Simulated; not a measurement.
**Geometry relaxation, with input and output: FeCo$_{3}$ (part 1 of 3)**

FeCo$_{3}$ (4 atoms in the cell), computed with DFT LDA, scalar-relativistic, plane waves, PAW, PAW set soft_1, spin-polarised.

The structure derives from a Materials Project entry. Figures and captions count atoms from 1; the log counts them from 0 in places.

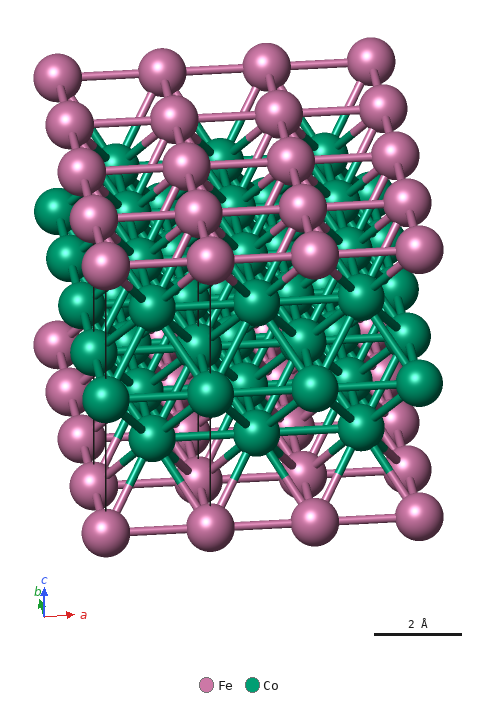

**Figure 1.** The starting structure (ball-and-stick view of the cell of the calculation, repeated 3 × 4 × 1, seen at an oblique angle). Near neighbours in the crystal (not all of them lie inside the picture): Fe has 8 Co at 2.47 Å and 4 Fe at 2.43 Å; Co has 8 Co at 2.41 to 2.43 Å and 4 Fe at 2.47 Å; Co has 12 Co at 2.41 to 2.43 Å.

### Summary

```csv
quantity,value
outcome,converged
space group (tolerance 0.01 Å),P4/mmm (123)
electrons treated,67
free energy,−19608.1057 eV
Fermi energy,20.041 eV
gap on the k-point mesh,none (metallic)
net moment of the cell,6.49 μB
integrated absolute moment,6.78 μB
pressure,−0.01 GPa
final volume,40.54 Å³
largest force (length of the vector) at the end,under 0.001 eV/Å
final cell,"a = 2.423 Å, b = 2.423 Å, c = 6.903 Å, α = 90.00°, β = 90.00°, γ = 90.00°"
hardware,"4 threads of Intel Xeon (Sapphire Rapids), 32 GiB of memory available, shared host"
wall time,1.8 min (CPU time 6.9 min)
peak memory,1.4 GiB
```

### Notes

The electronic state found may not be the lowest one. The program warns: the PAW datasets were made with another functional.

### Input file
```yaml
crystal:
  lattice:
    - [2.4334531776, 0.0, 0.0]
    - [0.0, 2.4334531776, 0.0]
    - [0.0, 0.0, 6.9207432785]
  atoms:
    - { symbol: Fe, position: [0.0, 0.0, 0.0], spin: 2.55 }
    - { symbol: Co, position: [0.5, 0.5, 0.7439582302], spin: 1.78 }
    - { symbol: Co, position: [0.0, 0.0, 0.5], spin: 1.84 }
    - { symbol: Co, position: [0.5, 0.5, 0.2560417698], spin: 1.78 }
basis:
  ecutwfc: 520.0
kpoints:
  mp_grid: { grid: [18, 18, 6] }
hamiltonian:
  xc: lda
  pseudopotentials: { kind: paw, paw: { folder: soft_1 } }
scf:
  occupations: { method: gaussian, width: 0.1 }
output:
  forces: true
  stress: true
  eigenvalues: true
  populations: true
  write_density: true
  write_potential: true
  elf: true
  volumetric_format: npy
magnetization:
  spin_polarized: true
relax:
  adjacent_minimum: "off"
  f_tol: 0.005
  max_steps: 80
  cell: { stress_tol: 0.05 }
```

Launch command:
```bash
dft run input.yaml --threads 4 --pin off --max-ram 8192MiB --backend cpu --events-out ev --progress --plain --runs-dir out
```

### Output
```
Warning: [file] the record states the generating functional pbe (its physics header spells it `PBE`), which answers neither for hamiltonian.xc's functional nor for the lda family's — results may be inconsistent (PPs are generated against a specific XC)
Warning: [file] the record states the generating functional pbe (its physics header spells it `PBE`), which answers neither for hamiltonian.xc's functional nor for the lda family's — results may be inconsistent (PPs are generated against a specific XC)
Engine: dft, x86_64-unknown-linux-gnu
Pseudopotentials: kind: paw
Pseudopotential: Fe, paw, valence charge 16, recommended cutoff 420 eV (normal), [file]
Pseudopotential: Co, paw, valence charge 17, recommended cutoff 420 eV (normal), [file]
Functional definition: SPW92
  exchange = slater_x
  correlation = pw_c
Crystal: 4 atoms, lattice volume = 40.983 Å³
Basis set: ecut = 520 eV, 1133 PW (Γ)
Bands: 45, of which v1, the nominal top of the filled ones, is band 34 counted from 1 (33 counted from 0)
Symmetry: 16 space group operations
Space group: P4/mmm (ITA 123), of the structure as read, at distance tolerance 3.4e-5 Å
Magnetic group: BNS 123.339 (UNI 999), of the structure as read, at distance tolerance 3.4e-5 Å
k-points: 220 of 1944
Non-local potential: Fe, projectors of the file, l = 0: 3, l = 1: 2, l = 2: 3, l = 3: 1
Non-local potential: Co, projectors of the file, l = 0: 3, l = 1: 2, l = 2: 3, l = 3: 1
PAW form: soft (Blöchl's): semilocal exchange-correlation on the pseudo side does not see the compensation charge
PAW frozen core: Fe, regenerated for the run's functional, and the local potential with it (the file was generated under x = pbe(κ = 0.804, μ = 0.2195149727645171), c = pbe(β = 0.06672455060314922))
PAW frozen core: Co, regenerated for the run's functional, and the local potential with it (the file was generated under x = pbe(κ = 0.804, μ = 0.2195149727645171), c = pbe(β = 0.06672455060314922))
PAW one-centre angular grid: Fe, 590 points (default); XC on 64 Gauss nodes
PAW one-centre angular grid: Co, 590 points (default); XC on 64 Gauss nodes
Initial density: superposition of atomic densities (chi_scale 0.1, normalization cell)
Starting moments: Σ|m| = 7.95 μB on 4 of 4 sites
Initial wavefunctions: pseudopotential atomic-orbital guess
Functional: x = slater, c = lda
SCF iter   1: F=—  HF=-19607.059196 eV  |F-HF|=—  |Δ(HF+E_count)|=         —  Δρ=8.62e-2 (↑6.19e-2 ↓8.62e-2)  dr2=5.56e0  dr2_m=1.61e-1  M=7.103 μB ∫|m|=7.247 μB  β_m=0.30  ethr=3.10e-3  ⟨swp⟩=5.6  Hψ=64700  notcnv=0  defer=171
Mixer restart at iter 1: flushing history
preconditioner: auto → Kerker (q_TF=auto, 2.961 Å⁻¹)  [metal: Δε(μ)=0.001 eV  Ē_g=8.742 eV  σ=0.100 eV  W_gap=0.01  n_scr=18 (ndim 8)  ℏωp=34.3 eV  f_vac=0.000  D(μ)=5.13/eV (n_scr^D=74)]
spin=Collinear: Kerker preconditioning applied to the charge; magnetization (m = ρ↑ − ρ↓) channel mixes plain (no charge-response kernel on spin).
SCF iter   2: F=—  HF=-19604.846723 eV  |F-HF|=—  |Δ(HF+E_count)|=    2.21e0  Δρ=3.23e-2 (↑2.01e-2 ↓3.23e-2)  dr2=3.57e-1  dr2_m=1.56e-1  M=7.256 μB ∫|m|=7.430 μB  β_m=0.33  ethr=3.10e-3  ⟨swp⟩=2.9  Hψ=35620  notcnv=0  defer=1602
SCF iter   3: F=—  HF=-19606.084879 eV  |F-HF|=—  |Δ(HF+E_count)|=    1.24e0  Δρ=2.30e-2 (↑2.30e-2 ↓1.30e-2)  dr2=7.99e-2  dr2_m=7.18e-2  M=7.232 μB ∫|m|=7.445 μB  β_m=0.64  ethr=5.33e-4  ⟨swp⟩=2.1  Hψ=25362  notcnv=0  defer=1604
SCF iter   4: F=—  HF=-19607.671261 eV  |F-HF|=—  |Δ(HF+E_count)|=         —  Δρ=2.38e-2 (↑1.98e-2 ↓2.38e-2)  dr2=4.22e-1  dr2_m=8.94e-3  M=6.948 μB ∫|m|=7.212 μB  β_m=0.64  ethr=1.19e-4  ⟨swp⟩=2.6  Hψ=33823  notcnv=0  defer=1603
Mixer restart at iter 4: flushing history
SCF iter   5: F=—  HF=-19608.071349 eV  |F-HF|=—  |Δ(HF+E_count)|=   4.00e-1  Δρ=1.11e-2 (↑1.11e-2 ↓7.48e-3)  dr2=6.15e-2  dr2_m=1.16e-2  M=6.830 μB ∫|m|=7.111 μB  β_m=0.57  ethr=1.19e-4  ⟨swp⟩=3.0  Hψ=42268  notcnv=0  defer=1612
SCF iter   6: F=—  HF=-19608.077641 eV  |F-HF|=—  |Δ(HF+E_count)|=   6.29e-3  Δρ=9.35e-3 (↑3.70e-3 ↓9.35e-3)  dr2=3.98e-2  dr2_m=7.34e-3  M=6.780 μB ∫|m|=7.072 μB  β_m=0.79  ethr=9.18e-5  ⟨swp⟩=2.7  Hψ=38114  notcnv=0  defer=1636
SCF iter   7: F=—  HF=-19608.087428 eV  |F-HF|=—  |Δ(HF+E_count)|=   9.79e-3  Δρ=9.12e-3 (↑9.12e-3 ↓4.15e-3)  dr2=4.72e-2  dr2_m=5.95e-3  M=6.846 μB ∫|m|=7.135 μB  β_m=0.57  ethr=5.95e-5  ⟨swp⟩=2.3  Hψ=33191  notcnv=0  defer=1636
SCF iter   8: F=—  HF=-19608.102682 eV  |F-HF|=—  |Δ(HF+E_count)|=   1.53e-2  Δρ=3.20e-3 (↑2.41e-3 ↓3.20e-3)  dr2=9.25e-3  dr2_m=1.28e-4  M=6.732 μB ∫|m|=7.030 μB  β_m=0.67  ethr=5.95e-5  ⟨swp⟩=2.1  Hψ=32916  notcnv=0  defer=1639
SCF iter   9: F=—  HF=-19608.101685 eV  |F-HF|=—  |Δ(HF+E_count)|=   9.97e-4  Δρ=1.19e-3 (↑1.02e-3 ↓1.19e-3)  dr2=8.88e-4  dr2_m=2.36e-4  M=6.721 μB ∫|m|=7.020 μB  β_m=0.83  ethr=1.38e-5  ⟨swp⟩=1.9  Hψ=23979  notcnv=0  defer=1637
SCF iter  10: F=—  HF=-19608.101859 eV  |F-HF|=—  |Δ(HF+E_count)|=   1.74e-4  Δρ=5.18e-4 (↑5.18e-4 ↓5.06e-4)  dr2=2.46e-4  dr2_m=1.41e-5  M=6.708 μB ∫|m|=7.008 μB  β_m=0.71  ethr=1.33e-6  ⟨swp⟩=2.0  Hψ=25374  notcnv=0  defer=1636
SCF iter  11: F=—  HF=-19608.101807 eV  |F-HF|=—  |Δ(HF+E_count)|=   5.15e-5  Δρ=4.04e-4 (↑3.10e-4 ↓4.04e-4)  dr2=1.27e-4  dr2_m=9.44e-6  M=6.705 μB ∫|m|=7.005 μB  β_m=0.55  ethr=3.66e-7  ⟨swp⟩=2.0  Hψ=32219  notcnv=0  defer=1636
SCF iter  12: F=—  HF=-19608.101808 eV  |F-HF|=—  |Δ(HF+E_count)|=   1.60e-7  Δρ=2.18e-4 (↑2.18e-4 ↓1.91e-4)  dr2=2.81e-5  dr2_m=6.49e-6  M=6.705 μB ∫|m|=7.005 μB  β_m=0.77  ethr=1.89e-7  ⟨swp⟩=1.8  Hψ=23835  notcnv=0  defer=1636
SCF iter  13: F=—  HF=-19608.101826 eV  |F-HF|=—  |Δ(HF+E_count)|=   1.89e-5  Δρ=9.90e-5 (↑2.59e-5 ↓9.90e-5)  dr2=6.71e-6  dr2_m=5.67e-7  M=6.707 μB ∫|m|=7.007 μB  β_m=0.77  ethr=4.20e-8  ⟨swp⟩=2.0  Hψ=28032  notcnv=0  defer=1636
SCF iter  14: F=—  HF=-19608.101826 eV  |F-HF|=—  |Δ(HF+E_count)|=  7.60e-10  Δρ=3.28e-5 (↑1.52e-5 ↓3.28e-5)  dr2=5.71e-7  dr2_m=7.30e-8  M=6.707 μB ∫|m|=7.007 μB  β_m=0.88  ethr=1.00e-8  ⟨swp⟩=1.1  Hψ=19977  notcnv=0  defer=1636
SCF iter  15: F=—  HF=-19608.101827 eV  |F-HF|=—  |Δ(HF+E_count)|=   1.09e-7  Δρ=9.36e-6 (↑9.36e-6 ↓8.47e-6)  dr2=8.66e-8  dr2_m=7.08e-9  M=6.707 μB ∫|m|=7.007 μB  β_m=0.85  ethr=8.52e-10  ⟨swp⟩=2.0  Hψ=26081  notcnv=0  defer=1636
SCF iter  16: F=-19608.101826 eV  HF=-19608.101827 eV  |F-HF|=6.93e-8  |Δ(HF+E_count)|=   3.15e-9  Δρ=9.06e-6 (↑8.83e-6 ↓9.06e-6)  dr2=7.00e-8  dr2_m=3.51e-9  M=6.707 μB ∫|m|=7.007 μB  ethr=1.29e-10  ⟨swp⟩=11.0  Hψ=135963  notcnv=0
SCF 1 converged in 16 iterations: F = -19608.101826 eV  dr2 = 7.00e-8
  greatest PAW one-centre occupation: 1.002 electrons in one spin orbital (limit 2), on the Co atom at site 2 (counted from 0), in its partial waves of l = 1
relax step   1: F+E_penalty+E_count = -19608.10182649 eV  Δ(F+E_penalty+E_count) = +0.000e0 eV  max|allowed force component| = 9.894e-2 eV/Å  Δτ_max = 0.0000 Å  P = -1.835 GPa  Ω = 40.983 Å³  (16 SCF iters, dr2 threshold 1.00e-7 eV, accepted)
Crystal: 4 atoms, lattice volume = 40.824 Å³
Basis set: ecut = 520 eV, 1125 PW (Γ)
Initial density: handed on by an earlier stage of this run
Starting moments: Σ|m| = 7.95 μB on 4 of 4 sites; this step starts from the density that it was given
Initial wavefunctions: those handed on with the density
iter 1 solved again at ethr=1.31e-6 eV; its pass at ethr=3.10e-3 eV (dr2=8.76e-4 eV) is discarded
SCF iter   1: F=—  HF=-19608.104280 eV  |F-HF|=—  |Δ(HF+E_count)|=         —  Δρ=3.37e-3 (↑3.37e-3 ↓1.80e-3)  dr2=9.07e-4  dr2_m=2.43e-3  M=6.646 μB ∫|m|=6.942 μB  β_m=0.65  ethr=1.31e-6  ⟨swp⟩=2.0  Hψ=81049  notcnv=0
preconditioner: auto → none  [metal: Δε(μ)=0.001 eV  Ē_g=9.003 eV  σ=0.100 eV  W_gap=0.00  n_scr=4 (ndim 8)  ℏωp=34.4 eV  f_vac=0.000  D(μ)=5.61/eV (n_scr^D=74)]
SCF iter   2: F=—  HF=-19608.104122 eV  |F-HF|=—  |Δ(HF+E_count)|=   1.58e-4  Δρ=1.46e-3 (↑1.46e-3 ↓9.13e-4)  dr2=1.34e-3  dr2_m=4.51e-5  M=6.672 μB ∫|m|=6.968 μB  β_m=0.39  ethr=1.31e-6  ⟨swp⟩=2.0  Hψ=34659  notcnv=0
SCF iter   3: F=—  HF=-19608.103826 eV  |F-HF|=—  |Δ(HF+E_count)|=   2.96e-4  Δρ=1.09e-3 (↑1.09e-3 ↓8.37e-4)  dr2=2.83e-5  dr2_m=3.43e-4  M=6.650 μB ∫|m|=6.946 μB  β_m=0.51  ethr=1.31e-6  ⟨swp⟩=2.0  Hψ=33313  notcnv=0
SCF iter   4: F=—  HF=-19608.103903 eV  |F-HF|=—  |Δ(HF+E_count)|=   7.68e-5  Δρ=4.48e-4 (↑4.48e-4 ↓4.15e-4)  dr2=3.17e-5  dr2_m=6.13e-5  M=6.647 μB ∫|m|=6.943 μB  β_m=0.50  ethr=4.22e-8  ⟨swp⟩=2.0  Hψ=33785  notcnv=0
SCF iter   5: F=—  HF=-19608.103925 eV  |F-HF|=—  |Δ(HF+E_count)|=   2.22e-5  Δρ=1.34e-4 (↑7.58e-5 ↓1.34e-4)  dr2=4.52e-5  dr2_m=5.52e-7  M=6.646 μB ∫|m|=6.942 μB  β_m=0.44  ethr=4.22e-8  ⟨swp⟩=2.0  Hψ=33749  notcnv=0
SCF iter   6: F=—  HF=-19608.103935 eV  |F-HF|=—  |Δ(HF+E_count)|=   1.01e-5  Δρ=6.00e-5 (↑6.00e-5 ↓5.37e-5)  dr2=4.42e-6  dr2_m=3.65e-7  M=6.643 μB ∫|m|=6.939 μB  β_m=0.37  ethr=4.22e-8  ⟨swp⟩=2.0  Hψ=26003  notcnv=0
SCF iter   7: F=—  HF=-19608.103936 eV  |F-HF|=—  |Δ(HF+E_count)|=   1.12e-6  Δρ=1.94e-5 (↑1.31e-5 ↓1.94e-5)  dr2=1.25e-7  dr2_m=5.85e-8  M=6.643 μB ∫|m|=6.938 μB  β_m=0.61  ethr=6.59e-9  ⟨swp⟩=2.0  Hψ=26548  notcnv=0
SCF iter   8: F=—  HF=-19608.103937 eV  |F-HF|=—  |Δ(HF+E_count)|=   6.24e-7  Δρ=1.21e-5 (↑8.06e-6 ↓1.21e-5)  dr2=5.19e-8  dr2_m=2.62e-8  M=6.642 μB ∫|m|=6.938 μB  β_m=0.78  ethr=1.86e-10  ⟨swp⟩=2.0  Hψ=33288  notcnv=0
SCF iter   9: F=—  HF=-19608.103937 eV  |F-HF|=—  |Δ(HF+E_count)|=   2.13e-7  Δρ=1.24e-5 (↑1.24e-5 ↓6.47e-6)  dr2=1.05e-7  dr2_m=7.05e-9  M=6.642 μB ∫|m|=6.938 μB  β_m=0.60  ethr=7.74e-11  ⟨swp⟩=2.0  Hψ=34307  notcnv=0
SCF iter  10: F=—  HF=-19608.103937 eV  |F-HF|=—  |Δ(HF+E_count)|=   2.27e-9  Δρ=3.24e-6 (↑1.85e-6 ↓3.24e-6)  dr2=6.41e-9  dr2_m=1.79e-9  M=6.642 μB ∫|m|=6.938 μB  β_m=0.80  ethr=7.74e-11  ⟨swp⟩=2.4  Hψ=31921  notcnv=0
SCF iter  11: F=-19608.103937 eV  HF=-19608.103937 eV  |F-HF|=5.21e-8  |Δ(HF+E_count)|=   8.01e-9  Δρ=5.14e-6 (↑5.14e-6 ↓5.07e-6)  dr2=5.20e-8  dr2_m=1.24e-9  M=6.642 μB ∫|m|=6.938 μB  ethr=9.57e-12  ⟨swp⟩=5.1  Hψ=113117  notcnv=0
the search or the solves at the SCF's close seem to have found levels that the self-consistency loop had missed (the run counts 1). By its estimate they hold under 1e-12 electrons; where the run keeps them, the occupations were computed again with them
SCF 2 converged in 11 iterations: F = -19608.103937 eV  dr2 = 5.20e-8
relax step   2: F+E_penalty+E_count = -19608.10393686 eV  Δ(F+E_penalty+E_count) = -2.110e-3 eV  max|allowed force component| = 7.808e-2 eV/Å  Δτ_max = 0.0033 Å  P = -1.121 GPa  Ω = 40.824 Å³  energy of the carried Pulay correction = +2.310e-5 eV  (11 SCF iters, dr2 threshold 4.00e-7 eV, accepted)
Crystal: 4 atoms, lattice volume = 40.552 Å³
Basis set: ecut = 520 eV, 1117 PW (Γ)
iter 1 solved again at ethr=5.71e-6 eV; its pass at ethr=3.10e-3 eV (dr2=3.83e-3 eV) is discarded
```
